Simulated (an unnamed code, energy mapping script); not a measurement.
# EuFe2P2: exchange couplings from total energies

How strongly do the moments of EuFe2P2 couple under PBE+U (1.5 eV)? The plan is to run several orders and fit a Heisenberg model.

Main program and level: unnamed code; PBE with U = 1.5 eV on Eu f, ortho-atomic projectors; plane waves, U on orthogonalised atomic orbitals unless named otherwise, collinear spin, no spin–orbit coupling.

**Measured values to reproduce.**

For EuFe2P2, ThCr2Si2-type (polycrystal with trace Fe2P), “Magnetic ordering and dense Kondo behaviour in EuFe2P2” (2010, arxiv:1005.0516) gives, by magnetization, Arrott plot: ordering temperature (Curie temperature of Eu sublattice) 29 K [a second transition, possibly helimagnetic, follows at 26 K; earlier report gave 27 K].

This is a report of a sequence of runs, with most program output left out.

## Step 1: Starting point

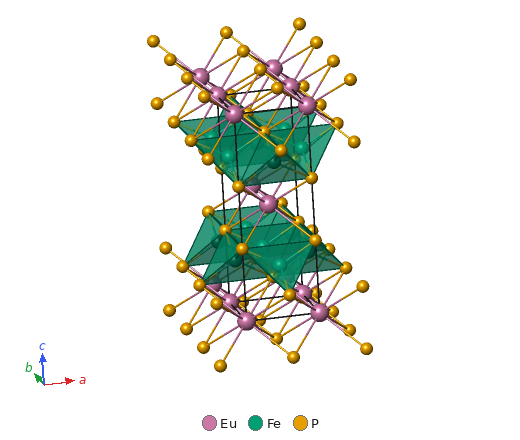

The cell as given, from a free direction (europium pink, iron teal, phosphorus orange). 1×2×1 cells are drawn. This picture shows the conventional cell, with its axes. Some periodic images of atoms are drawn too.

The cell comes from a database of computed structures, and need not be the one that the compound takes in experiment.

A Hubbard U penalises fractional filling of the shell. It raises the cost of virtual hops to the neighbours, so couplings that rest on such hops usually weaken.

## Step 2: Probe run

One run in the crystal's own cell, under PBE with U = 4.8 eV on Eu f, ortho-atomic projectors, shows which elements keep a moment. Transition or f elements with 0.3 μB or more enter the spin model; moments induced on other atoms do not.

Contents of input.yaml:

```yaml
crystal:
  lattice:
    - [-1.887986163, 1.887986163, 5.401146499]
    - [1.887986163, -1.887986163, 5.401146499]
    - [1.887986163, 1.887986163, -5.401146499]
  atoms:
    - { symbol: Eu, position: [0.0, 0.0, 0.0], spin: 7.0 }
    - { symbol: Fe, position: [0.75, 0.25, 0.5], spin: 2.8 }
    - { symbol: Fe, position: [0.25, 0.75, 0.5], spin: 2.8 }
    - { symbol: P, position: [0.65069117, 0.65069117, 0.0] }
    - { symbol: P, position: [0.34930883, 0.34930883, 0.0] }
magnetization:
  spin_polarized: true
kpoints:
  mp_grid: { grid: [11, 11, 11] }
hamiltonian:
  xc: pbe
  hubbard:
    sites: [{ species: Eu, l: f, u_eff: 4.8 }]
    projectors: ortho-atomic
scf:
  occupations: { method: fermi_dirac, width: 0.1 }
output:
  eigenvalues: true
```

Run with:

```console
> dft run input.yaml --threads 4 --pin off --max-ram 8192MiB --backend cpu --events-out ev --progress --plain --runs-dir out
```

Wall time 45 s (4 threads of Arm Neoverse V2, shared host); peak memory 0.97 GiB; 2.8 min of CPU time.

Spin moment in the sphere by atom:

```tsv
atom	spin moment in the sphere (μB)
Eu1	6.86
Fe2	-0.05
Fe3	-0.05
P4	-0.02
P5	-0.02
```

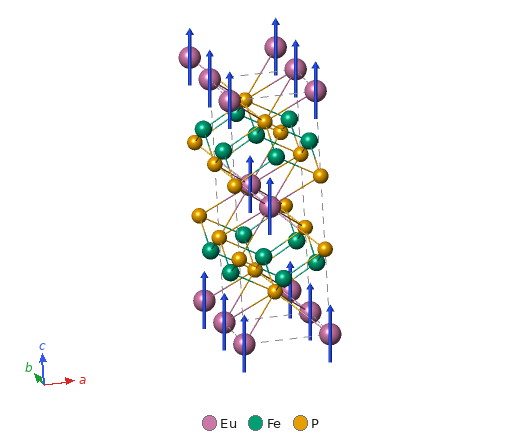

Spin moment in the sphere as arrows, the longest 6.86 μB. Up and down stand for the sign. Arrows give size and sign along the axis of quantisation, drawn up and down the page. 1×2×1 conventional cells are drawn. Some periodic images of atoms are drawn too.

The run ends ferromagnetic; Eu carries the moments.

## Step 3: One set of occupation matrices for all orders

A corrected shell can settle in several orbital fillings. One parallel run, with an occupation width a fifth wider than the orders use, therefore is to supply the occupation matrices. All orders start from them.

Contents of input.yaml:

```yaml
crystal:
  lattice:
    - [-1.887986163, 1.887986163, 5.401146499]
    - [1.887986163, -1.887986163, 5.401146499]
    - [1.887986163, 1.887986163, -5.401146499]
  atoms:
    - { symbol: Eu, position: [0.0, 0.0, 0.0], spin: 7.0 }
    - { symbol: Fe, position: [0.75, 0.25, 0.5] }
    - { symbol: Fe, position: [0.25, 0.75, 0.5] }
    - { symbol: P, position: [0.65069117, 0.65069117, 0.0] }
    - { symbol: P, position: [0.34930883, 0.34930883, 0.0] }
magnetization:
  spin_polarized: true
kpoints:
  mp_grid: { grid: [12, 12, 12] }
hamiltonian:
  xc: pbe
  hubbard:
    sites: [{ species: Eu, l: f, u_eff: 1.5 }]
    projectors: ortho-atomic
scf:
  occupations: { method: fermi_dirac, width: 0.12 }
output:
  eigenvalues: true
```

The job ended after 34 s (4 threads; peak memory 1.1 GiB; 2.1 min of CPU time).

Read from the output:

```
final state                       : ferromagnetic
electrons in the corrected shells : 6.781 e
largest moment                    : 6.737 μB
```

## Step 4: Parallel start in cell A (10 atoms)

Each cell gets its own parallel run on the same mesh, so that most of the mesh error cancels in the differences.

Contents of input.yaml:

```yaml
crystal:
  lattice:
    - [3.775972326, 0.0, 0.0]
    - [-1.887986163, 1.887986163, 5.401146499]
    - [0.0, -7.551944652, 0.0]
  atoms:
    - { symbol: Eu, position: [0.0, 0.0, 0.5], spin: 7.0 }
    - { symbol: Eu, position: [0.0, 0.0, 0.0], spin: 7.0 }
    - { symbol: Fe, position: [0.25, 0.5, 0.375] }
    - { symbol: Fe, position: [0.25, 0.5, 0.875] }
    - { symbol: Fe, position: [0.75, 0.5, 0.625] }
    - { symbol: Fe, position: [0.75, 0.5, 0.125] }
    - { symbol: P, position: [0.65069117, 0.30138234, 0.825345585] }
    - { symbol: P, position: [0.65069117, 0.30138234, 0.325345585] }
    - { symbol: P, position: [0.34930883, 0.69861766, 0.674654415] }
    - { symbol: P, position: [0.34930883, 0.69861766, 0.174654415] }
magnetization:
  spin_polarized: true
kpoints:
  mp_grid: { grid: [9, 9, 5] }
hamiltonian:
  xc: pbe
  hubbard:
    sites:
      - { species: Eu, l: f, u_eff: 1.5 }
      - { site: 0, l: f, u_eff: 1.5, starting_ns: [{ spin: up, occupation_matrix: eu1_major }, { spin: down, occupation_matrix: eu1_minor }] }
      - { site: 1, l: f, u_eff: 1.5, starting_ns: [{ spin: up, occupation_matrix: eu1_major }, { spin: down, occupation_matrix: eu1_minor }] }
    projectors: ortho-atomic
    occupation_matrices:
      eu1_major:
        matrix:
          - [0.983, 0.0, 0.0, 0.0, 0.0, 0.0, 0.0]
          - [0.0, 0.964, 0.0, 0.0, 0.0, -0.01, 0.0]
          - [0.0, 0.0, 0.964, 0.0, 0.0, 0.0, 0.01]
          - [0.0, 0.0, 0.0, 0.954, 0.0, 0.0, 0.0]
          - [0.0, 0.0, 0.0, 0.0, 0.939, 0.0, 0.0]
          - [0.0, -0.01, 0.0, 0.0, 0.0, 0.976, 0.0]
          - [0.0, 0.0, 0.01, 0.0, 0.0, 0.0, 0.976]
      eu1_minor:
        matrix:
          - [0.004, 0.0, 0.0, 0.0, 0.0, 0.0, 0.0]
          - [0.0, 0.004, 0.0, 0.0, 0.0, 0.001, 0.0]
          - [0.0, 0.0, 0.004, 0.0, 0.0, 0.0, -0.001]
          - [0.0, 0.0, 0.0, 0.004, 0.0, 0.0, 0.0]
          - [0.0, 0.0, 0.0, 0.0, 0.006, 0.0, 0.0]
          - [0.0, 0.001, 0.0, 0.0, 0.0, 0.003, 0.0]
          - [0.0, 0.0, -0.001, 0.0, 0.0, 0.0, 0.003]
scf:
  occupations: { method: fermi_dirac, width: 0.1 }
output:
  eigenvalues: true
  write_density: true
  write_potential: true
  elf: true
  volumetric_format: npy
```

Elapsed: 95 s, on 4 threads; peak memory 2.4 GiB.

Spin moment in the sphere by atom:

```tsv
atom	spin moment in the sphere (μB)
Eu1	6.74
Eu2	6.74
Fe3	-0.05
Fe4	-0.05
Fe5	-0.05
Fe6	-0.05
P7	-0.02
P8	-0.02
P9	-0.02
P10	-0.02
```

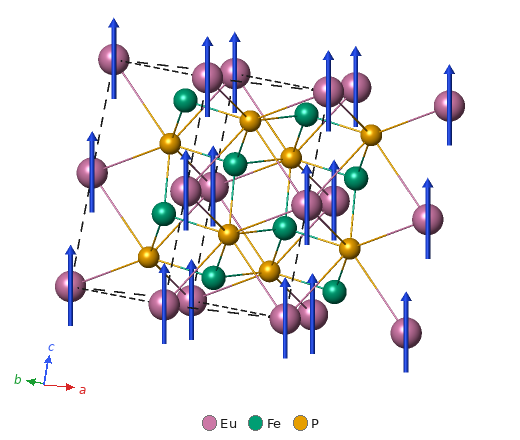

Spin moment in the sphere as arrows, the longest 6.74 μB. Up and down stand for the sign. Arrows give size and sign along the axis of quantisation, drawn up and down the page. 2×1×1 cells are drawn. Some periodic images of atoms are drawn too.

The run ends ferromagnetic.

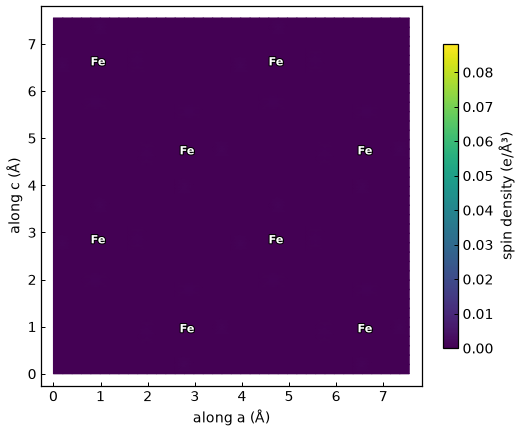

Spin density in the ac plane at fractional y = 0.500, with atoms of Fe within 0.2 Å of it.

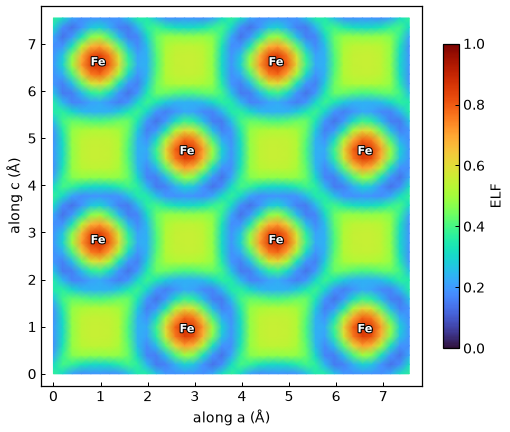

ELF in the ac plane at fractional y = 0.500, with atoms of Fe within 0.2 Å of it. It is the smooth field of the valence electrons, not physical close to the nuclei.

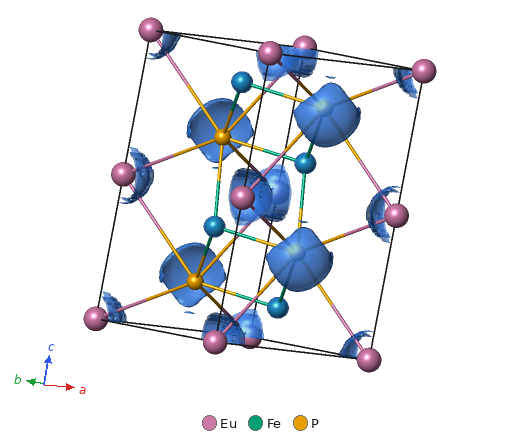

Surface of ELF = 0.79.

## Step 5: Compensated +− start in cell A (10 atoms)

This order reverses 2 of the 4 neighbours at 3.78 Å, 4 of the 4 neighbours at 5.34 Å and 4 of the 8 neighbours at 6.03 Å, counted for an average magnetic atom.

Changes to input.yaml since step 4:

```diff
@@ -7,3 +7,3 @@
     - { symbol: Eu, position: [0.0, 0.0, 0.5], spin: 7.0 }
-    - { symbol: Eu, position: [0.0, 0.0, 0.0], spin: 7.0 }
+    - { symbol: Eu, position: [0.0, 0.0, 0.0], spin: -7.0 }
     - { symbol: Fe, position: [0.25, 0.5, 0.375] }
@@ -26,3 +26,3 @@
       - { site: 0, l: f, u_eff: 1.5, starting_ns: [{ spin: up, occupation_matrix: eu1_major }, { spin: down, occupation_matrix: eu1_minor }] }
-      - { site: 1, l: f, u_eff: 1.5, starting_ns: [{ spin: up, occupation_matrix: eu1_major }, { spin: down, occupation_matrix: eu1_minor }] }
+      - { site: 1, l: f, u_eff: 1.5, starting_ns: [{ spin: up, occupation_matrix: eu1_minor }, { spin: down, occupation_matrix: eu1_major }] }
     projectors: ortho-atomic
```

It took 54 s on 4 threads; peak memory 2.3 GiB.

Spin moment in the sphere by atom:

```tsv
atom	spin moment in the sphere (μB)
Eu1	6.72
Eu2	-6.72
Fe3	-0.02
Fe4	0.02
Fe5	-0.02
Fe6	0.02
P7	0.00
P8	0.00
P9	0.00
P10	0.00
```

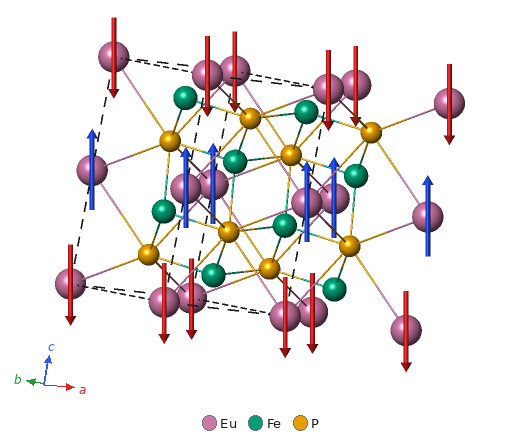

Spin moment in the sphere as arrows, the longest 6.72 μB. Up and down stand for the sign. Arrows give size and sign along the axis of quantisation, drawn up and down the page. The two directions have two colours. 2×1×1 cells are drawn. Some periodic images of atoms are drawn too.

The run ends antiferromagnetic, 17.88 meV a magnetic atom above the parallel order of its cell (energies taken at zero occupation width, not the printed F).

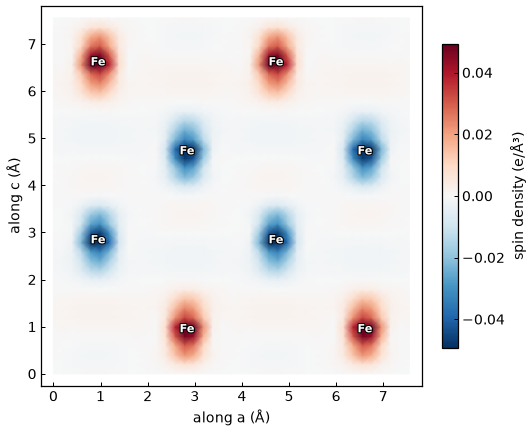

Spin density in the ac plane at fractional y = 0.500, with atoms of Fe within 0.2 Å of it.

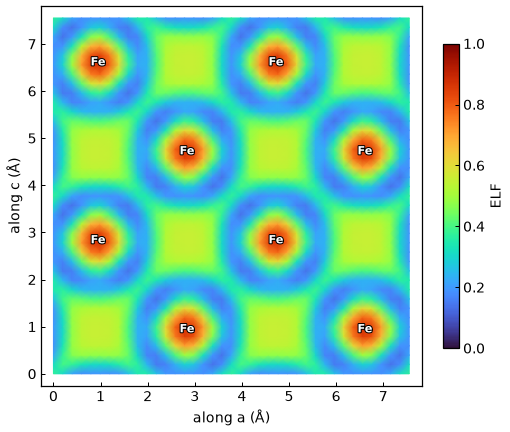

ELF in the ac plane at fractional y = 0.500, with atoms of Fe within 0.2 Å of it. It is the smooth field of the valence electrons, not physical close to the nuclei.

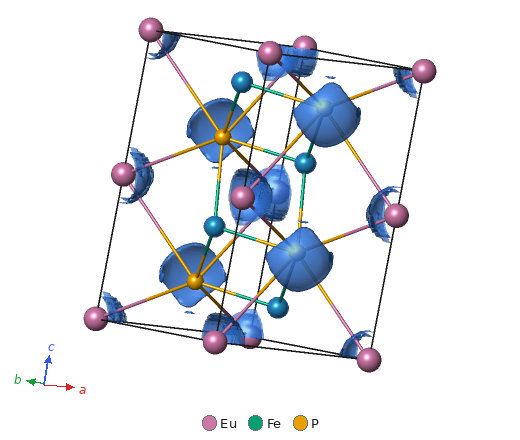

Surface of ELF = 0.79.

## Step 6: Run 3 (parallel; cell B, 10 atoms)

The parallel order again, as the reference for this cell.

This run holds the same structure in another cell (a 3.776 → 5.340 Å, b 6.025 → 5.340 Å, c 7.552 → 6.025 Å, α 108.3 → 90.0°, β 90.0 → 116.3°, γ 108.3 → 90.0°).

Contents of input.yaml:

```yaml
crystal:
  lattice:
    - [-3.775972326, 3.775972326, 0.0]
    - [3.775972326, 3.775972326, 0.0]
    - [1.887986163, -1.887986163, -5.401146499]
  atoms:
    - { symbol: Eu, position: [0.0, 0.0, 0.0], spin: 7.0 }
    - { symbol: Eu, position: [0.5, 0.5, 0.0], spin: 7.0 }
    - { symbol: Fe, position: [0.0, 0.25, 0.5] }
    - { symbol: Fe, position: [0.5, 0.75, 0.5] }
    - { symbol: Fe, position: [0.5, 0.25, 0.5] }
    - { symbol: Fe, position: [0.0, 0.75, 0.5] }
    - { symbol: P, position: [0.34930883, 0.0, 0.69861766] }
    - { symbol: P, position: [0.84930883, 0.5, 0.69861766] }
    - { symbol: P, position: [0.65069117, 0.0, 0.30138234] }
    - { symbol: P, position: [0.15069117, 0.5, 0.30138234] }
magnetization:
  spin_polarized: true
kpoints:
  mp_grid: { grid: [7, 6, 7] }
hamiltonian:
  xc: pbe
  hubbard:
    sites:
      - { species: Eu, l: f, u_eff: 1.5 }
      - { site: 0, l: f, u_eff: 1.5, starting_ns: [{ spin: up, occupation_matrix: eu1_major }, { spin: down, occupation_matrix: eu1_minor }] }
      - { site: 1, l: f, u_eff: 1.5, starting_ns: [{ spin: up, occupation_matrix: eu1_major }, { spin: down, occupation_matrix: eu1_minor }] }
    projectors: ortho-atomic
    occupation_matrices:
      eu1_major:
        matrix:
          - [0.983, 0.0, 0.0, 0.0, 0.0, 0.0, 0.0]
          - [0.0, 0.964, 0.0, 0.0, 0.0, -0.01, 0.0]
          - [0.0, 0.0, 0.964, 0.0, 0.0, 0.0, 0.01]
          - [0.0, 0.0, 0.0, 0.954, 0.0, 0.0, 0.0]
          - [0.0, 0.0, 0.0, 0.0, 0.939, 0.0, 0.0]
          - [0.0, -0.01, 0.0, 0.0, 0.0, 0.976, 0.0]
          - [0.0, 0.0, 0.01, 0.0, 0.0, 0.0, 0.976]
      eu1_minor:
        matrix:
          - [0.004, 0.0, 0.0, 0.0, 0.0, 0.0, 0.0]
          - [0.0, 0.004, 0.0, 0.0, 0.0, 0.001, 0.0]
          - [0.0, 0.0, 0.004, 0.0, 0.0, 0.0, -0.001]
          - [0.0, 0.0, 0.0, 0.004, 0.0, 0.0, 0.0]
          - [0.0, 0.0, 0.0, 0.0, 0.006, 0.0, 0.0]
          - [0.0, 0.001, 0.0, 0.0, 0.0, 0.003, 0.0]
          - [0.0, 0.0, -0.001, 0.0, 0.0, 0.0, 0.003]
scf:
  occupations: { method: fermi_dirac, width: 0.1 }
output:
  eigenvalues: true
```

Run time: 46 s. Hardware: 4 threads; peak memory 1.6 GiB.

The run ends ferromagnetic. For each magnetic atom its energy differs from the parallel run of the first cell by 0.94 meV, an error that one common reference would have brought in.

## Step 7: Compensated +− start in cell B (10 atoms)

This order reverses 4 of the 4 neighbours at 3.78 Å, 0 of the 4 neighbours at 5.34 Å and 4 of the 8 neighbours at 6.03 Å, counted for an average magnetic atom.

Changes to input.yaml since step 6:

```diff
@@ -7,3 +7,3 @@
     - { symbol: Eu, position: [0.0, 0.0, 0.0], spin: 7.0 }
-    - { symbol: Eu, position: [0.5, 0.5, 0.0], spin: 7.0 }
+    - { symbol: Eu, position: [0.5, 0.5, 0.0], spin: -7.0 }
     - { symbol: Fe, position: [0.0, 0.25, 0.5] }
@@ -26,3 +26,3 @@
       - { site: 0, l: f, u_eff: 1.5, starting_ns: [{ spin: up, occupation_matrix: eu1_major }, { spin: down, occupation_matrix: eu1_minor }] }
-      - { site: 1, l: f, u_eff: 1.5, starting_ns: [{ spin: up, occupation_matrix: eu1_major }, { spin: down, occupation_matrix: eu1_minor }] }
+      - { site: 1, l: f, u_eff: 1.5, starting_ns: [{ spin: up, occupation_matrix: eu1_minor }, { spin: down, occupation_matrix: eu1_major }] }
     projectors: ortho-atomic
```

Elapsed: 23 s, on 4 threads; peak memory 1.5 GiB.

The run ends antiferromagnetic, 17.45 meV a magnetic atom above the parallel order of its cell (energies taken at zero occupation width, not the printed F).

## Step 8: Run 5 (parallel; cell C, 10 atoms)

A new cell needs its own zero of energy.

This run holds the same structure in another cell (a 5.340 → 3.776 Å, b 5.340 → 3.776 Å, c 6.025 → 10.802 Å, β 116.3 → 90.0°).

Contents of input.yaml:

```yaml
crystal:
  lattice:
    - [0.0, -3.775972326, 0.0]
    - [-3.775972326, 0.0, 0.0]
    - [0.0, 0.0, -10.802292998]
  atoms:
    - { symbol: Eu, position: [0.5, 0.5, 0.5], spin: 7.0 }
    - { symbol: Eu, position: [0.0, 0.0, 0.0], spin: 7.0 }
    - { symbol: Fe, position: [0.0, 0.5, 0.25] }
    - { symbol: Fe, position: [0.5, 0.0, 0.75] }
    - { symbol: Fe, position: [0.5, 0.0, 0.25] }
    - { symbol: Fe, position: [0.0, 0.5, 0.75] }
    - { symbol: P, position: [0.5, 0.5, 0.84930883] }
    - { symbol: P, position: [0.0, 0.0, 0.34930883] }
    - { symbol: P, position: [0.5, 0.5, 0.15069117] }
    - { symbol: P, position: [0.0, 0.0, 0.65069117] }
magnetization:
  spin_polarized: true
kpoints:
  mp_grid: { grid: [8, 8, 3] }
hamiltonian:
  xc: pbe
  hubbard:
    sites:
      - { species: Eu, l: f, u_eff: 1.5 }
      - { site: 0, l: f, u_eff: 1.5, starting_ns: [{ spin: up, occupation_matrix: eu1_major }, { spin: down, occupation_matrix: eu1_minor }] }
      - { site: 1, l: f, u_eff: 1.5, starting_ns: [{ spin: up, occupation_matrix: eu1_major }, { spin: down, occupation_matrix: eu1_minor }] }
    projectors: ortho-atomic
    occupation_matrices:
      eu1_major:
        matrix:
          - [0.983, 0.0, 0.0, 0.0, 0.0, 0.0, 0.0]
          - [0.0, 0.964, 0.0, 0.0, 0.0, -0.01, 0.0]
          - [0.0, 0.0, 0.964, 0.0, 0.0, 0.0, 0.01]
          - [0.0, 0.0, 0.0, 0.954, 0.0, 0.0, 0.0]
          - [0.0, 0.0, 0.0, 0.0, 0.939, 0.0, 0.0]
          - [0.0, -0.01, 0.0, 0.0, 0.0, 0.976, 0.0]
          - [0.0, 0.0, 0.01, 0.0, 0.0, 0.0, 0.976]
      eu1_minor:
        matrix:
          - [0.004, 0.0, 0.0, 0.0, 0.0, 0.0, 0.0]
          - [0.0, 0.004, 0.0, 0.0, 0.0, 0.001, 0.0]
          - [0.0, 0.0, 0.004, 0.0, 0.0, 0.0, -0.001]
          - [0.0, 0.0, 0.0, 0.004, 0.0, 0.0, 0.0]
          - [0.0, 0.0, 0.0, 0.0, 0.006, 0.0, 0.0]
          - [0.0, 0.001, 0.0, 0.0, 0.0, 0.003, 0.0]
          - [0.0, 0.0, -0.001, 0.0, 0.0, 0.0, 0.003]
scf:
  occupations: { method: fermi_dirac, width: 0.1 }
output:
  eigenvalues: true
```

Run time: 19 s. Hardware: 4 threads; peak memory 1 GiB.

The run ends ferromagnetic. For each magnetic atom its energy differs from the parallel run of the first cell by 1.52 meV, an error that one common reference would have brought in.

## Step 9: Order 6: compensated +−, cell C of 10 atoms

This order reverses 0 of the 4 neighbours at 3.78 Å, 0 of the 4 neighbours at 5.34 Å and 8 of the 8 neighbours at 6.03 Å, counted for an average magnetic atom.

Changes to input.yaml since step 8:

```diff
@@ -7,3 +7,3 @@
     - { symbol: Eu, position: [0.5, 0.5, 0.5], spin: 7.0 }
-    - { symbol: Eu, position: [0.0, 0.0, 0.0], spin: 7.0 }
+    - { symbol: Eu, position: [0.0, 0.0, 0.0], spin: -7.0 }
     - { symbol: Fe, position: [0.0, 0.5, 0.25] }
@@ -26,3 +26,3 @@
       - { site: 0, l: f, u_eff: 1.5, starting_ns: [{ spin: up, occupation_matrix: eu1_major }, { spin: down, occupation_matrix: eu1_minor }] }
-      - { site: 1, l: f, u_eff: 1.5, starting_ns: [{ spin: up, occupation_matrix: eu1_major }, { spin: down, occupation_matrix: eu1_minor }] }
+      - { site: 1, l: f, u_eff: 1.5, starting_ns: [{ spin: up, occupation_matrix: eu1_minor }, { spin: down, occupation_matrix: eu1_major }] }
     projectors: ortho-atomic
```

Wall time 20 s (4 threads); peak memory 1.1 GiB.

The run ends antiferromagnetic, 9.89 meV a magnetic atom above the parallel order of its cell (energies taken at zero occupation width, not the printed F).

(Part 1 of 2 ends here.)

[Logs and program files are shortened in this print: banners, set-up blocks, solver, clock and traceback lines can be left out without a mark of their own.]

[Logs are printed without paths, hosts, clocks, repeated set-up lines and the standing remarks that a program may print on its own settings, such as how far it seeks lower states.]

[Hosts, paths, dates, database ids (printed as entryN), source tags and the programs' standing remarks are cut or masked in the printed files.]

[Where a cell is said to come from a database of computed structures, the database is the Materials Project.]
